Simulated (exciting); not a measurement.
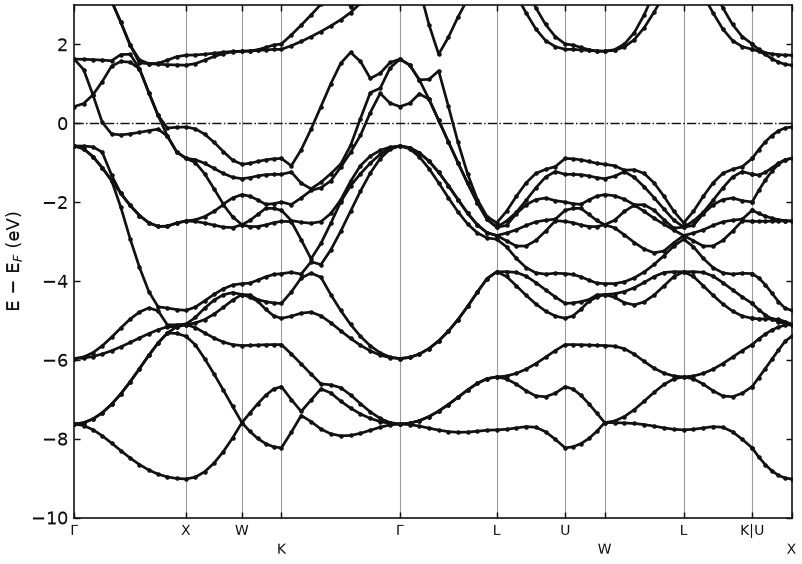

Band structure. Energies are counted from the Fermi level.

What lattice type does the k path imply?

A face-centred cubic lattice: the path Γ–X–W–K–Γ–L–U–W–L–K|U–X runs through the special points of its Brillouin zone.

System: antifluorite-type Ir₂P, space group Fm-3m (No. 225), 3 atoms in the primitive cell; cubic a = 5.535 Å.

Method: PBE, all-electron LAPW+lo, shipped species files, valence relativity iora*, no spin polarisation, no spin-orbit coupling, 8×8×8 k mesh, Fermi-Dirac smearing of 0.05 eV (exciting sodium).

Does this material conduct, going by its bands?

A metal: bands cross the Fermi level along this path.

Which levels at W lie nearest to the Fermi level?

At W the nearest levels lie 1.04 eV below and 1.83 eV above the Fermi level.

Spin-orbit coupling is left out, which matters for Ir. Bands are joined in order of energy, so crossings between the computed points show as kinks or gaps.

The PBE band structure behind this (3 atoms in its input) took 3.5 min on one thread of Arm Neoverse V1. Command: `OMP_NUM_THREADS=1 exciting_smp`. The host was shared with other jobs, which can slow a run.
